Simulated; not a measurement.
# CdGa15As16: geometry relaxation (part 1 of 3)

- system: CdGa15As16 (defect cell, 32 atoms in the cell)
- method: DFT, LDA, plane waves, PAW, spin-polarised

The structure derives from a Materials Project entry. It belongs to a series of runs on one base structure; here: Cd on a Ga site (a), charge +0, atoms relaxed at the host's cell.

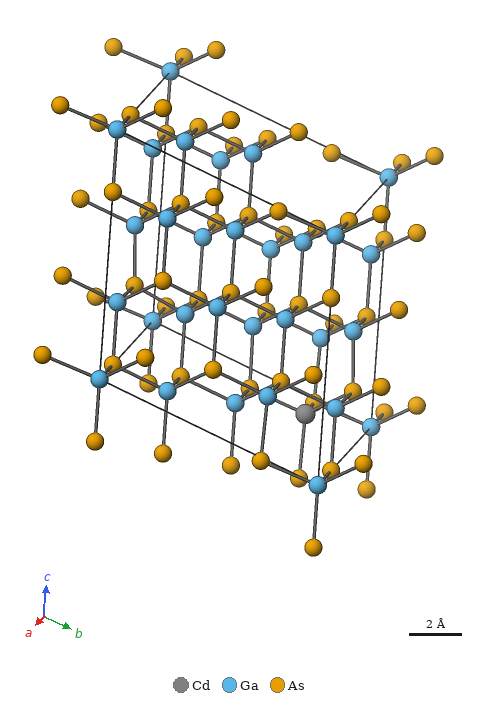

*The structure as given in the input (ball-and-stick view of the cell of the calculation, seen slightly off an axis; bonded neighbours outside the cell are drawn too).*

Input
```yaml
crystal:
  lattice:
    - [-5.6033815718, -5.6033815718, 5.6033815718]
    - [5.6033815718, -5.6033815718, -5.6033815718]
    - [5.6033815718, 5.6033815718, 5.6033815718]
  atoms:
    - { symbol: Cd, position: [0.2636927593, 0.7623735546, 0.0130545053], spin: 0.2 }
    - { symbol: Ga, position: [0.0, 0.75, 0.25] }
    - { symbol: Ga, position: [0.5, 0.5, 0.0] }
    - { symbol: Ga, position: [0.25, 0.5, 0.25] }
    - { symbol: Ga, position: [0.0, 0.5, 0.5] }
    - { symbol: Ga, position: [0.75, 0.75, 0.5] }
    - { symbol: Ga, position: [0.5, 0.75, 0.75] }
    - { symbol: Ga, position: [0.0, 0.0, 0.0] }
    - { symbol: Ga, position: [0.75, 0.25, 0.0] }
    - { symbol: Ga, position: [0.5, 0.25, 0.25] }
    - { symbol: Ga, position: [0.25, 0.25, 0.5] }
    - { symbol: Ga, position: [0.0, 0.25, 0.75] }
    - { symbol: Ga, position: [0.75, 0.5, 0.75] }
    - { symbol: Ga, position: [0.75, 0.0, 0.25] }
    - { symbol: Ga, position: [0.5, 0.0, 0.5] }
    - { symbol: Ga, position: [0.25, 0.0, 0.75] }
    - { symbol: As, position: [0.2463231799, 0.750671138, 0.7457069417], spin: 0.2 }
    - { symbol: As, position: [-0.0122490186, 0.7368621558, -0.0173223451], spin: 0.2 }
    - { symbol: As, position: [0.5, 0.5, 0.75] }
    - { symbol: As, position: [0.254946292, 0.5061806163, 0.0038303227], spin: 0.2 }
    - { symbol: As, position: [0.0, 0.5, 0.25] }
    - { symbol: As, position: [0.75, 0.75, 0.25] }
    - { symbol: As, position: [0.5, 0.75, 0.5] }
    - { symbol: As, position: [0.0, 0.0, 0.75] }
    - { symbol: As, position: [0.75, 0.25, 0.75] }
    - { symbol: As, position: [0.5, 0.25, 0.0] }
    - { symbol: As, position: [0.25, 0.25, 0.25] }
    - { symbol: As, position: [0.0, 0.25, 0.5] }
    - { symbol: As, position: [0.75, 0.5, 0.5] }
    - { symbol: As, position: [0.75, 0.0, 0.0] }
    - { symbol: As, position: [0.5057301822, 0.0185761523, 0.2679049544], spin: 0.2 }
    - { symbol: As, position: [0.25, 0.0, 0.5] }
  host:
    lattice:
      - [0.0, 2.8016907859, 2.8016907859]
      - [2.8016907859, 0.0, 2.8016907859]
      - [2.8016907859, 2.8016907859, 0.0]
    atoms:
      - { symbol: Ga, position: [0.0, 0.0, 0.0] }
      - { symbol: As, position: [0.75, 0.75, 0.75] }
basis:
  ecutwfc: 420
  xc_grid: 2
kpoints:
  mp_grid: { grid: [1, 1, 1], shift: [0.0, 0.0, 0.0] }
hamiltonian:
  xc: lda
scf:
  occupations: { method: gaussian, width: 0.02 }
output:
  forces: true
  stress: false
  eigenvalues: true
  populations: true
  charged_corrections:
    defect_position: [0.25, 0.75, 0.0]
    epsilon: [[15.8256, 0.0, 0.0], [0.0, 15.8256, 0.0], [0.0, 0.0, 15.8256]]
magnetization:
  spin_polarized: true
relax:
  adjacent_minimum: "off"
  f_tol: 0.025
  max_steps: 45
```

Hardware: 4 threads of Intel Xeon @ 2.70GHz, 189 GiB of memory available, shared host.

Launched with:
```bash
dft run input.yaml --threads 4 --pin off --max-ram 8192MiB --backend cpu --events-out ev --progress --plain --runs-dir out
```

The program's output
```
Engine: dft, x86_64-unknown-linux-gnu
Pseudopotentials: kind: paw
Pseudopotential: Cd, paw, valence charge 20, recommended cutoff 420 eV (normal), Cd.paw
Pseudopotential: Ga, paw, valence charge 13, recommended cutoff 420 eV (normal), Ga.paw
Pseudopotential: As, paw, valence charge 15, recommended cutoff 420 eV (normal), As.paw
Functional definition: SPW92
  exchange = slater_x
  correlation = pw_c
Crystal: 32 atoms, lattice volume = 703.737 Å³
Basis set: ecut = 420 eV, 13811 PW (Γ), exchange–correlation on 144×144×144 points (8 copies of the dense FFT grid, shifted against one another)
Bands: 274, of which v1, the nominal top of the filled ones, is band 228 counted from 1 (227 counted from 0)
Symmetry: 1 space group operations
Space group: P1 (ITA 1), of the structure as read, at distance tolerance 8.9e-5 Å
Magnetic group: BNS 1.1 (UNI 1), of the structure as read, at distance tolerance 8.9e-5 Å
k-points: 1
Non-local potential: Cd, projectors of the file, l = 0: 3, l = 1: 2, l = 2: 2, l = 3: 1
Non-local potential: Ga, projectors of the file, l = 0: 2, l = 1: 2, l = 2: 3, l = 3: 1
Non-local potential: As, projectors of the file, l = 0: 2, l = 1: 2, l = 2: 3, l = 3: 1
PAW form: soft (Blöchl's): semilocal exchange-correlation on the pseudo side does not see the compensation charge
PAW frozen core: Cd, regenerated for the run's functional, and the local potential with it (the file was generated under x = pbe(κ = 0.804, μ = 0.2195149727645171), c = pbe(β = 0.06672455060314922))
PAW frozen core: Ga, regenerated for the run's functional, and the local potential with it (the file was generated under x = pbe(κ = 0.804, μ = 0.2195149727645171), c = pbe(β = 0.06672455060314922))
PAW frozen core: As, regenerated for the run's functional, and the local potential with it (the file was generated under x = pbe(κ = 0.804, μ = 0.2195149727645171), c = pbe(β = 0.06672455060314922))
PAW one-centre angular grid: Cd, 590 points (default); XC on 64 Gauss nodes
PAW one-centre angular grid: Ga, 590 points (default); XC on 64 Gauss nodes
PAW one-centre angular grid: As, 590 points (default); XC on 64 Gauss nodes
Initial density: superposition of atomic densities (chi_scale 0.1, normalization cell)
Starting moments: Σ|m| = 1 μB on 5 of 32 sites
Initial wavefunctions: pseudopotential atomic-orbital guess
Functional: x = slater, c = lda
iter 1 solved again at ethr=3.02e-3 eV; its pass at ethr=3.10e-3 eV (dr2=1.37e1 eV) is discarded
SCF iter   1: F=—  HF=-140109.908611 eV  |F-HF|=—  |Δ(HF+E_count)|=         —  Δρ=2.16e-2 (↑2.16e-2 ↓2.02e-2)  dr2=1.38e1  dr2_m=2.24e-1  M=0.677 μB ∫|m|=0.698 μB  β_m=0.30  ethr=3.02e-3  ⟨swp⟩=1.0  Hψ=2394  notcnv=0
preconditioner: auto → Resta (q_TF=auto, 2.537 Å⁻¹)  ε∞=3.8  [insulator: Δε(μ)=0.028 eV  Ē_g=14.155 eV  σ=0.020 eV  W_gap=0.68  n_scr=200 (ndim 8)  ℏωp=23.7 eV  f_vac=0.000  D(μ)=34.79/eV (n_scr^D=320)  ε∞_Penn≈3.8]
spin=Collinear: Resta preconditioning applied to the charge; magnetization (m = ρ↑ − ρ↓) channel mixes plain (no charge-response kernel on spin).
SCF iter   2: F=—  HF=-140107.429955 eV  |F-HF|=—  |Δ(HF+E_count)|=    2.48e0  Δρ=1.54e-2 (↑1.54e-2 ↓1.46e-2)  dr2=6.47e0  dr2_m=1.13e-1  M=0.802 μB ∫|m|=0.824 μB  β_m=0.30  ethr=3.02e-3  ⟨swp⟩=2.0  Hψ=746  notcnv=0
SCF iter   3: F=—  HF=-140105.593181 eV  |F-HF|=—  |Δ(HF+E_count)|=    1.84e0  Δρ=5.64e-3 (↑5.20e-3 ↓5.64e-3)  dr2=5.44e-1  dr2_m=5.68e-2  M=0.951 μB ∫|m|=0.965 μB  β_m=0.30  ethr=1.42e-3  ⟨swp⟩=2.0  Hψ=758  notcnv=0  defer=78
SCF iter   4: F=—  HF=-140105.463015 eV  |F-HF|=—  |Δ(HF+E_count)|=   1.30e-1  Δρ=2.83e-3 (↑2.37e-3 ↓2.83e-3)  dr2=6.65e-2  dr2_m=2.88e-2  M=0.978 μB ∫|m|=0.998 μB  β_m=0.30  ethr=1.20e-4  ⟨swp⟩=2.0  Hψ=1100  notcnv=0  defer=78
SCF iter   5: F=—  HF=-140105.455360 eV  |F-HF|=—  |Δ(HF+E_count)|=   7.65e-3  Δρ=1.80e-3 (↑1.69e-3 ↓1.80e-3)  dr2=1.99e-2  dr2_m=1.46e-2  M=0.992 μB ∫|m|=1.017 μB  β_m=0.30  ethr=1.46e-5  ⟨swp⟩=2.0  Hψ=588  notcnv=0  defer=78
SCF iter   6: F=—  HF=-140105.454813 eV  |F-HF|=—  |Δ(HF+E_count)|=   5.47e-4  Δρ=1.19e-3 (↑1.19e-3 ↓1.08e-3)  dr2=3.28e-3  dr2_m=7.33e-3  M=0.997 μB ∫|m|=1.026 μB  β_m=0.30  ethr=4.37e-6  ⟨swp⟩=2.0  Hψ=938  notcnv=0  defer=78
SCF iter   7: F=—  HF=-140105.456312 eV  |F-HF|=—  |Δ(HF+E_count)|=   1.50e-3  Δρ=7.88e-4 (↑7.88e-4 ↓7.67e-4)  dr2=6.04e-4  dr2_m=3.70e-3  M=0.998 μB ∫|m|=1.031 μB  β_m=0.30  ethr=7.20e-7  ⟨swp⟩=2.0  Hψ=925  notcnv=0  defer=78
Mixer restart at iter 7: flushing history
spin-set hold released at iteration 7 (site moments contracting): the magnetisation degrees of freedom join the quasi-Newton model from the next iteration; the mixer history was flushed
SCF iter   8: F=—  HF=-140105.456802 eV  |F-HF|=—  |Δ(HF+E_count)|=   4.90e-4  Δρ=5.61e-4 (↑5.61e-4 ↓5.49e-4)  dr2=3.43e-4  dr2_m=1.88e-3  M=0.999 μB ∫|m|=1.034 μB  β_m=0.65  ethr=1.33e-7  ⟨swp⟩=2.0  Hψ=649  notcnv=0  defer=78
SCF iter   9: F=—  HF=-140105.457505 eV  |F-HF|=—  |Δ(HF+E_count)|=   7.03e-4  Δρ=4.87e-5 (↑3.44e-5 ↓4.87e-5)  dr2=2.81e-5  dr2_m=3.17e-6  M=0.999 μB ∫|m|=1.045 μB  β_m=0.64  ethr=7.54e-8  ⟨swp⟩=2.0  Hψ=858  notcnv=0  defer=78
SCF iter  10: F=—  HF=-140105.457506 eV  |F-HF|=—  |Δ(HF+E_count)|=   1.54e-6  Δρ=2.11e-5 (↑1.36e-5 ↓2.11e-5)  dr2=6.63e-6  dr2_m=9.21e-7  M=0.999 μB ∫|m|=1.045 μB  β_m=0.72  ethr=3.43e-9  ⟨swp⟩=10.0  Hψ=2726  notcnv=0
SCF iter  11: F=—  HF=-140105.457509 eV  |F-HF|=—  |Δ(HF+E_count)|=   2.34e-6  Δρ=1.12e-5 (↑8.51e-6 ↓1.12e-5)  dr2=2.04e-6  dr2_m=1.58e-7  M=0.999 μB ∫|m|=1.046 μB  β_m=0.68  ethr=1.46e-9  ⟨swp⟩=5.0  Hψ=1732  notcnv=0
SCF iter  12: F=-140105.457509 eV  HF=-140105.457509 eV  |F-HF|=6.08e-8  |Δ(HF+E_count)|=   1.59e-7  Δρ=2.61e-6 (↑2.30e-6 ↓2.61e-6)  dr2=2.29e-7  dr2_m=4.90e-9  M=0.999 μB ∫|m|=1.046 μB  ethr=4.49e-10  ⟨swp⟩=3.0  Hψ=1457  notcnv=0
SCF 1 converged in 12 iterations: F = -140105.457509 eV  dr2 = 2.29e-7
  greatest PAW one-centre occupation: 1.000 electrons in one spin orbital (limit 2), on the Cd atom at site 0 (counted from 0), in its partial waves of l = 0
relax step   1: F+E_penalty+E_count = -140105.45750885 eV  Δ(F+E_penalty+E_count) = +0.000e0 eV  max|allowed force component| = 1.666e0 eV/Å  Δτ_max = 0.0000 Å  (12 SCF iters, dr2 threshold 1.56e-5 eV, accepted)
Initial density: handed on by an earlier stage of this run
Starting moments: Σ|m| = 1 μB on 5 of 32 sites; this step starts from the density that it was given
Initial wavefunctions: those handed on with the density
iter 1 solved again at ethr=2.72e-5 eV; its pass at ethr=3.10e-3 eV (dr2=1.24e-1 eV) is discarded
SCF iter   1: F=—  HF=-140105.839788 eV  |F-HF|=—  |Δ(HF+E_count)|=         —  Δρ=2.91e-3 (↑2.71e-3 ↓2.91e-3)  dr2=1.25e-1  dr2_m=1.89e-2  M=0.999 μB ∫|m|=1.050 μB  β_m=0.30  ethr=2.72e-5  ⟨swp⟩=2.0  Hψ=1696  notcnv=0  defer=78
preconditioner: auto → Resta (q_TF=auto, 2.537 Å⁻¹)  ε∞=3.6  [insulator: Δε(μ)=0.043 eV  Ē_g=14.574 eV  σ=0.020 eV  W_gap=0.87  n_scr=200 (ndim 8)  ℏωp=23.7 eV  f_vac=0.079  D(μ)=18.31/eV (n_scr^D=134)  ε∞_Penn≈3.6]
spin=Collinear: Resta preconditioning applied to the charge; magnetization (m = ρ↑ − ρ↓) channel mixes plain (no charge-response kernel on spin).
SCF iter   2: F=—  HF=-140105.824957 eV  |F-HF|=—  |Δ(HF+E_count)|=   1.48e-2  Δρ=2.03e-3 (↑1.93e-3 ↓2.03e-3)  dr2=5.67e-2  dr2_m=9.46e-3  M=1.000 μB ∫|m|=1.050 μB  β_m=0.62  ethr=2.72e-5  ⟨swp⟩=2.0  Hψ=552  notcnv=0  defer=78
SCF iter   3: F=—  HF=-140105.815649 eV  |F-HF|=—  |Δ(HF+E_count)|=   9.31e-3  Δρ=2.30e-4 (↑2.30e-4 ↓2.03e-4)  dr2=7.64e-4  dr2_m=5.79e-5  M=1.000 μB ∫|m|=1.051 μB  β_m=0.66  ethr=1.25e-5  ⟨swp⟩=2.0  Hψ=621  notcnv=0  defer=78
SCF iter   4: F=—  HF=-140105.815635 eV  |F-HF|=—  |Δ(HF+E_count)|=   1.40e-5  Δρ=7.29e-5 (↑7.29e-5 ↓6.82e-5)  dr2=1.25e-4  dr2_m=2.40e-6  M=1.000 μB ∫|m|=1.051 μB  β_m=0.65  ethr=1.68e-7  ⟨swp⟩=2.0  Hψ=871  notcnv=0  defer=78
SCF iter   5: F=-140105.815591 eV  HF=-140105.815598 eV  |F-HF|=7.14e-6  |Δ(HF+E_count)|=   3.69e-5  Δρ=2.50e-5 (↑2.50e-5 ↓2.46e-5)  dr2=1.42e-5  dr2_m=2.62e-7  M=1.000 μB ∫|m|=1.051 μB  ethr=2.20e-8  ⟨swp⟩=8.0  Hψ=2340  notcnv=0
SCF 2 converged in 5 iterations: F = -140105.815591 eV  dr2 = 1.42e-5
[... from here on the iterations of each SCF are left out, up to the last one ...]
relax step   2: F+E_penalty+E_count = -140105.81559069 eV  Δ(F+E_penalty+E_count) = -3.581e-1 eV  max|allowed force component| = 2.487e-1 eV/Å  Δτ_max = 0.1544 Å  (5 SCF iters, dr2 threshold 1.00e-4 eV, accepted)
preconditioner: auto → Resta (q_TF=auto, 2.537 Å⁻¹)  ε∞=3.6  [insulator: Δε(μ)=0.051 eV  Ē_g=14.576 eV  σ=0.020 eV  W_gap=0.93  n_scr=200 (ndim 8)  ℏωp=23.7 eV  f_vac=0.079  D(μ)=11.04/eV (n_scr^D=54)  ε∞_Penn≈3.6]
spin=Collinear: Resta preconditioning applied to the charge; magnetization (m = ρ↑ − ρ↓) channel mixes plain (no charge-response kernel on spin).
SCF 3 converged in 5 iterations: F = -140105.836397 eV  dr2 = 9.40e-7
relax step   3: F+E_penalty+E_count = -140105.83639650 eV  Δ(F+E_penalty+E_count) = -2.081e-2 eV  max|allowed force component| = 4.965e-2 eV/Å  Δτ_max = 0.0278 Å  (5 SCF iters, dr2 threshold 3.87e-6 eV, accepted)
preconditioner: auto → Resta (q_TF=auto, 2.537 Å⁻¹)  ε∞=3.6  [insulator: Δε(μ)=0.073 eV  Ē_g=14.576 eV  σ=0.020 eV  W_gap=0.99  n_scr=200 (ndim 8)  ℏωp=23.7 eV  f_vac=0.079  D(μ)=2.10/eV (n_scr^D=0)  ε∞_Penn≈3.6]
spin=Collinear: Resta preconditioning applied to the charge; magnetization (m = ρ↑ − ρ↓) channel mixes plain (no charge-response kernel on spin).
SCF 4 converged in 8 iterations: F = -140105.825956 eV  dr2 = 7.96e-9
relax step   4: F+E_penalty+E_count = -140105.82595590 eV  Δ(F+E_penalty+E_count) = +1.044e-2 eV  max|allowed force component| = 1.460e-1 eV/Å  Δτ_max = 0.0838 Å  (8 SCF iters, rejected (line search))
preconditioner: auto → Resta (q_TF=auto, 2.537 Å⁻¹)  ε∞=3.6  [insulator: Δε(μ)=0.072 eV  Ē_g=14.580 eV  σ=0.020 eV  W_gap=0.99  n_scr=200 (ndim 8)  ℏωp=23.7 eV  f_vac=0.079  D(μ)=2.72/eV (n_scr^D=12)  ε∞_Penn≈3.6]
spin=Collinear: Resta preconditioning applied to the charge; magnetization (m = ρ↑ − ρ↓) channel mixes plain (no charge-response kernel on spin).
SCF 5 converged in 7 iterations: F = -140105.843859 eV  dr2 = 3.90e-8
relax step   5: F+E_penalty+E_count = -140105.84385872 eV  Δ(F+E_penalty+E_count) = -7.462e-3 eV  max|allowed force component| = 3.320e-2 eV/Å  Δτ_max = 0.0410 Å  (7 SCF iters, accepted)
preconditioner: auto → Resta (q_TF=auto, 2.537 Å⁻¹)  ε∞=3.6  [insulator: Δε(μ)=0.079 eV  Ē_g=14.574 eV  σ=0.020 eV  W_gap=0.99  n_scr=200 (ndim 8)  ℏωp=23.7 eV  f_vac=0.079  D(μ)=1.18/eV (n_scr^D=0)  ε∞_Penn≈3.6]
spin=Collinear: Resta preconditioning applied to the charge; magnetization (m = ρ↑ − ρ↓) channel mixes plain (no charge-response kernel on spin).
SCF 6 converged in 8 iterations: F = -140105.842236 eV  dr2 = 3.88e-9
relax step   6: F+E_penalty+E_count = -140105.84223646 eV  Δ(F+E_penalty+E_count) = +1.622e-3 eV  max|allowed force component| = 7.317e-2 eV/Å  Δτ_max = 0.0658 Å  (8 SCF iters, rejected (line search))
preconditioner: auto → Resta (q_TF=auto, 2.537 Å⁻¹)  ε∞=3.6  [insulator: Δε(μ)=0.081 eV  Ē_g=14.576 eV  σ=0.020 eV  W_gap=1.00  n_scr=200 (ndim 8)  ℏωp=23.7 eV  f_vac=0.079  D(μ)=1.13/eV (n_scr^D=0)  ε∞_Penn≈3.6]
spin=Collinear: Resta preconditioning applied to the charge; magnetization (m = ρ↑ − ρ↓) channel mixes plain (no charge-response kernel on spin).
SCF 7 converged in 7 iterations: F = -140105.846580 eV  dr2 = 2.01e-8
relax step   7: F+E_penalty+E_count = -140105.84658001 eV  Δ(F+E_penalty+E_count) = -2.721e-3 eV  max|allowed force component| = 1.055e-2 eV/Å  Δτ_max = 0.0322 Å  (7 SCF iters, accepted)
SCF iter   1: F=—  HF=-140105.846710 eV  |F-HF|=—  |Δ(HF+E_count)|=         —  Δρ=3.37e-4 (↑3.07e-4 ↓3.37e-4)  dr2=1.44e-3  dr2_m=2.10e-4  M=0.996 μB ∫|m|=1.058 μB  β_m=0.30  ethr=2.77e-6  ⟨swp⟩=3.0  Hψ=1165  notcnv=0  defer=78
preconditioner: auto → Resta (q_TF=auto, 2.537 Å⁻¹)  ε∞=3.6  [insulator: Δε(μ)=0.082 eV  Ē_g=14.573 eV  σ=0.020 eV  W_gap=1.00  n_scr=200 (ndim 8)  ℏωp=23.7 eV  f_vac=0.079  D(μ)=0.91/eV (n_scr^D=0)  ε∞_Penn≈3.6]
spin=Collinear: Resta preconditioning applied to the charge; magnetization (m = ρ↑ − ρ↓) channel mixes plain (no charge-response kernel on spin).
SCF iter   2: F=—  HF=-140105.846591 eV  |F-HF|=—  |Δ(HF+E_count)|=   1.19e-4  Δρ=2.37e-4 (↑2.18e-4 ↓2.37e-4)  dr2=6.84e-4  dr2_m=1.04e-4  M=0.997 μB ∫|m|=1.058 μB  β_m=0.64  ethr=3.17e-7  ⟨swp⟩=2.0  Hψ=641  notcnv=0  defer=78
SCF iter   3: F=—  HF=-140105.846479 eV  |F-HF|=—  |Δ(HF+E_count)|=   1.12e-4  Δρ=2.13e-5 (↑2.04e-5 ↓2.13e-5)  dr2=8.87e-6  dr2_m=4.33e-7  M=0.997 μB ∫|m|=1.059 μB  β_m=0.68  ethr=1.50e-7  ⟨swp⟩=2.0  Hψ=606  notcnv=0  defer=78
SCF iter   4: F=—  HF=-140105.846772 eV  |F-HF|=—  |Δ(HF+E_count)|=   2.93e-4  Δρ=6.67e-6 (↑6.67e-6 ↓6.19e-6)  dr2=1.13e-6  dr2_m=1.29e-8  M=0.997 μB ∫|m|=1.059 μB  β_m=0.65  ethr=1.95e-9  ⟨swp⟩=2.0  Hψ=915  notcnv=0  defer=78
SCF iter   5: F=—  HF=-140105.846772 eV  |F-HF|=—  |Δ(HF+E_count)|=   3.86e-7  Δρ=2.47e-6 (↑2.47e-6 ↓2.42e-6)  dr2=1.20e-7  dr2_m=4.24e-9  M=0.997 μB ∫|m|=1.059 μB  β_m=0.69  ethr=2.49e-10  ⟨swp⟩=2.0  Hψ=917  notcnv=0  defer=78
iter 6 did not close the SCF: its close was put off for a magnetic moment that had not settled (scf_convergence_deferred on its scf_iter line)
SCF iter   6: F=-140105.846772 eV  HF=-140105.846772 eV  |F-HF|=1.30e-8  |Δ(HF+E_count)|=   1.08e-8  Δρ=9.83e-7 (↑9.83e-7 ↓9.68e-7)  dr2=2.21e-8  dr2_m=4.73e-10  M=0.997 μB ∫|m|=1.059 μB  β_m=0.69  ethr=2.20e-11  ⟨swp⟩=9.0  Hψ=2150  notcnv=0
SCF iter   7: F=-140105.846772 eV  HF=-140105.846772 eV  |F-HF|=8.15e-10  |Δ(HF+E_count)|=  7.57e-10  Δρ=3.06e-7 (↑3.06e-7 ↓3.06e-7)  dr2=2.63e-9  dr2_m=3.06e-11  M=0.997 μB ∫|m|=1.059 μB  ethr=4.85e-12  ⟨swp⟩=2.0  Hψ=1482  notcnv=0
SCF 8 converged in 7 iterations: F = -140105.846772 eV  dr2 = 2.63e-9
relax step   8: F+E_penalty+E_count = -140105.84677161 eV  Δ(F+E_penalty+E_count) = -1.916e-4 eV  max|allowed force component| = 1.410e-2 eV/Å  Δτ_max = 0.0156 Å  (7 SCF iters, accepted)
```

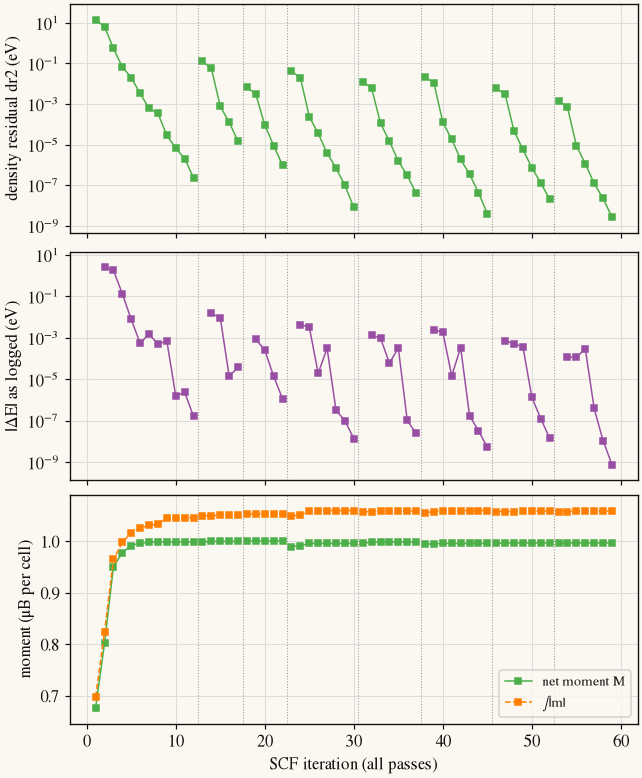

*Convergence of the self-consistent field: density residual dr2, size of the energy change and magnetic moment against the SCF iteration. The dotted lines part the SCF passes of the relaxation: geometry steps, rejected trials and re-solves on a re-selected basis.*

The 8 passes take 5 to 12 iterations each, 59 in all. The net moment goes from 0.7 to 1.0 μB per cell.

Run time: the LDA relaxation behind this (32 atoms in its input) took 1.9 min of wall time on 4 threads of Intel Xeon at 2.7 GHz. The machine was shared, so the time is rough. The program was a development build.
